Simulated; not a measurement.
# The cluster TaHO3: a spread of methods and bases

How do the results and run time of the cluster TaHO3 respond when the settings are drawn wide?

Method: the settings change from run to run; program: unnamed code, Gaussian basis.

## 1. The relaxed structure

An earlier r2SCAN-D4 in a triple-zeta def2 set relaxation fixed the geometry. Ta takes a core potential in def2 sets; no spin-orbit term is included.

5 atoms, charge 0, spin multiplicity 1.

Atoms are counted from 1 here; the program's logs count them from 0.

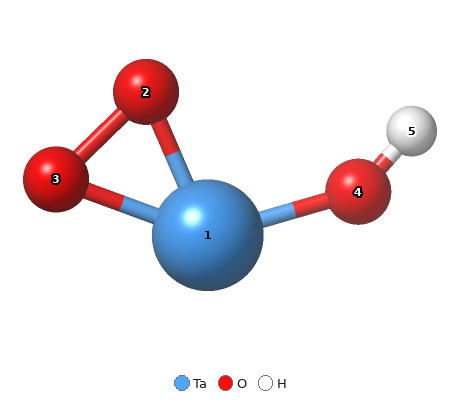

The structure; tantalum blue, oxygen red, hydrogen white; atoms are numbered from 1 in the order of the file.

## 2. PBE-QIDH/def2-SVPD

Options: unrestricted orbitals, finite nuclei, a point charge of 1.00 e beside it, the search for lower states set to light.

in.yaml

```yaml
crystal:
  periodic: [false, false, false]
  atoms:
    - {symbol: Ta, position_ang: [-0.042576, -0.753175, 0.469262]}
    - {symbol: O, position_ang: [1.125597, 0.683427, 0.431158]}
    - {symbol: O, position_ang: [1.559836, -0.319682, 1.447932]}
    - {symbol: O, position_ang: [-1.211729, -0.147795, -0.856706]}
    - {symbol: H, position_ang: [-1.431128, 0.537235, -1.491647]}
basis:
  gaussian: {orbitals: def2-SVPD, nuclear_model: gaussian, point_charges: [{charge: 1.00, position_ang: [5.477, -0.727, 0.297]}]}
magnetization: {spin_polarized: true, initial_magnetization: 0}
hamiltonian: {xc: {name: PBE-QIDH}}
scf: {lower_state_search: light}
output: {forces: true}
```

The run is started by

```console
$ dft run in.yaml --threads 4 --pin off --events-out ev --progress --plain --max-ram 3916MiB
```

Log, shortened:

```text
Functional definition: PBE-QIDH
  name "PBE-QIDH"
  cite "Brémond, Sancho-García, Pérez-Jiménez & Adamo, J. Chem. Phys. 141, 031101 (2014) doi:10.1063/1.4890314"
  cite "Perdew, Burke & Ernzerhof, Phys. Rev. Lett. 77, 3865 (1996) doi:10.1103/PhysRevLett.77.3865"
[...]
1064 factors; integrals over basis functions are off by at most 9.7e-4 eV
[...]
mean field -7681.33392212 eV, -282.2838150429 hartree, gradient 2.7e-6 eV, S^2 0.778771; 9 other end points of the search recorded, 0 dependent functions left out
3 core orbitals not correlated: weight in the atoms' cores, before any rotation towards them, 1.000 or more for the frozen orbitals, at most 0.000 for the correlated occupied ones
reference -7681.33393545 eV, -282.2838155327 hartree; 16, 16 occupied and 93, 93 virtual orbitals, 1064 factors
second order -26.95420478 eV of doubles, -0.00000000 eV of singles
[...]
Total energy: -7690.31867038 eV, -282.6139984511 hartree
Atom 0 at    -0.042576    -0.753175     0.469262 Å, force    -1.065980    -0.679384    -0.274717 eV/Å
Atom 1 at     1.125597     0.683427     0.431158 Å, force     0.719870     0.543422     0.071774 eV/Å
Atom 2 at     1.559836    -0.319682     1.447932 Å, force     0.430553     0.116367     0.033201 eV/Å
Atom 3 at    -1.211729    -0.147795    -0.856706 Å, force     0.215397     0.117444     0.037741 eV/Å
Atom 4 at    -1.431128     0.537235    -1.491647 Å, force    -0.084945    -0.158086     0.073767 eV/Å
Dipole moment:    -0.955843    -0.285272    -0.272697 e Å
```

Run time: 22 s. Hardware: 4 threads of Intel Xeon Platinum 8375C at 2.90GHz, shared host.

Largest force 1.294 eV/Å, dipole 4.97 D, ⟨S²⟩ 0.779. The spin excess of 0.78 shows a contaminated determinant.

## 3. r2SCAN50/def2-mTZVP

in.yaml

```yaml
crystal:
  periodic: [false, false, false]
  atoms:
    - {symbol: Ta, position_ang: [-0.042576, -0.753175, 0.469262]}
    - {symbol: O, position_ang: [1.125597, 0.683427, 0.431158]}
    - {symbol: O, position_ang: [1.559836, -0.319682, 1.447932]}
    - {symbol: O, position_ang: [-1.211729, -0.147795, -0.856706]}
    - {symbol: H, position_ang: [-1.431128, 0.537235, -1.491647]}
basis:
  gaussian: {orbitals: def2-mTZVP}
hamiltonian: {xc: {name: r2SCAN50}}
output: {forces: true}
```

Same command.

Log, shortened:

```text
Functional definition: r2SCAN50
  name "r2SCAN50"
  cite "Bursch, Neugebauer, Ehlert & Grimme, J. Chem. Phys. 156, 134105 (2022) doi:10.1063/5.0086040"
  cite "Furness, Kaplan, Ning, Perdew & Sun, J. Phys. Chem. Lett. 11, 8208 (2020) doi:10.1021/acs.jpclett.0c02405"
  cite "Furness, Kaplan, Ning, Perdew & Sun, J. Phys. Chem. Lett. 11, 9248 (2020) doi:10.1021/acs.jpclett.0c03077"
  parent r2scan
[...]
1104 factors; integrals over basis functions are off by at most 9.7e-4 eV
[...]
mean field -7701.42975853 eV, -283.0223234095 hartree, gradient 6.7e-5 eV, S^2 0.000000; 0 other end points of the search recorded, 0 dependent functions left out
[...]
reference -7701.42976836 eV, -283.0223237708 hartree; 19, 19 occupied and 92, 92 virtual orbitals, 1104 factors
Total energy: -7701.42976836 eV, -283.0223237708 hartree
Atom 0 at    -0.042576    -0.753175     0.469262 Å, force     0.508916     0.967149    -0.235263 eV/Å
Atom 1 at     1.125597     0.683427     0.431158 Å, force    -0.129490    -1.282727     0.759606 eV/Å
Atom 2 at     1.559836    -0.319682     1.447932 Å, force    -0.594762     0.586339    -0.869655 eV/Å
Atom 3 at    -1.211729    -0.147795    -0.856706 Å, force     0.001602     0.072263    -0.057908 eV/Å
Atom 4 at    -1.431128     0.537235    -1.491647 Å, force     0.213734    -0.343023     0.403220 eV/Å
Dipole moment:    -0.635984    -0.317173    -0.291218 e Å
```

Run time: 4.1 s. Hardware: 4 threads of Intel Xeon Platinum 8375C at 2.90GHz, shared host.

Largest force 1.496 eV/Å, dipole 3.69 D.

## 4. wB97M-V/def2-SVP

This run has atoms shaken by 0.03 Å, high accuracy.

in.yaml

```yaml
crystal:
  periodic: [false, false, false]
  atoms:
    - {symbol: Ta, position_ang: [-0.074916, -0.723221, 0.449676]}
    - {symbol: O, position_ang: [1.075782, 0.702137, 0.471727]}
    - {symbol: O, position_ang: [1.578157, -0.319879, 1.429384]}
    - {symbol: O, position_ang: [-1.199864, -0.125367, -0.885982]}
    - {symbol: H, position_ang: [-1.445116, 0.529979, -1.414205]}
basis:
  gaussian: {orbitals: def2-SVP}
hamiltonian: {xc: {name: wB97M-V}}
accuracy: high
```

The command is unchanged.

Log, shortened:

```text
Functional definition: wB97M-V
  name "wB97M-V"
  cite "Mardirossian & Head-Gordon, J. Chem. Phys. 144, 214110 (2016) doi:10.1063/1.4952647"
  cite "Becke, J. Chem. Phys. 107, 8554 (1997) doi:10.1063/1.475007"
  cite "Vydrov & Van Voorhis, J. Chem. Phys. 133, 244103 (2010) doi:10.1063/1.3521275"
  # Of w^i u^j: cxij and so on, Table III.
[...]
  gx(w, u) = 1 - cx + cx01*u + cx10*w
  gss(w, u) = css00 + css04*u^4 + css10*w + css20*w^2 + css43*w^4*u^3
  gos(w, u) = cos00 + cos10*w + (cos20 + cos21*u)*w^2 + (cos60 + cos61*u)*w^6
[...]
      + integral(e_c_pw_mod_opposite_spin*gos(b97_w_opposite, b97_u_opposite)) + vv10(b, c)
1728 factors; integrals over basis functions are off by at most 1.6e-8 eV
346 factors; integrals over basis functions are off by at most 1.7e-9 eV
[...]
mean field -7697.85258157 eV, -282.8908645806 hartree, gradient 8.7e-8 eV, S^2 0.000000; 0 other end points of the search recorded, 0 dependent functions left out
reference -7697.85258676 eV, -282.8908647715 hartree; 19, 19 occupied and 60, 60 virtual orbitals, 1728 factors
Total energy: -7697.85258676 eV, -282.8908647715 hartree
```

Run time: 19 s. Hardware: 4 threads of Intel Xeon Platinum 8375C at 2.90GHz, shared host; peak memory 0.61 GiB.

## 5. All runs side by side

| level | charge | multiplicity | geometry | functions | energy (eV) | time |
| --- | --- | --- | --- | --- | --- | --- |
| PBE-QIDH/def2-SVPD | 0 | 1 | relaxed, point charge | 112 | -7690.319 | 22 s |
| r2SCAN50/def2-mTZVP | 0 | 1 | relaxed | 111 | -7701.430 | 4.1 s |
| wB97M-V/def2-SVP | 0 | 1 | shaken | 79 | -7697.853 | 19 s |

## 6. Summary of results

| quantity | value |
| --- | --- |
| runs | 3 |
| quickest | r2SCAN50/def2-mTZVP, 4.1 s |
| slowest | PBE-QIDH/def2-SVPD, 22 s |

What this shows: The runs differ in state or geometry as well as level, so their energies can't be set against each other. Run time spans a factor of 5, from r2SCAN50/def2-mTZVP to PBE-QIDH/def2-SVPD. The jobs differ in tasks and options as well as level. At the r2SCAN-D4/def2-TZVP geometry and in the same state, the sound runs without point charges leave forces up to 1.50 eV/Å (r2SCAN50/def2-mTZVP).
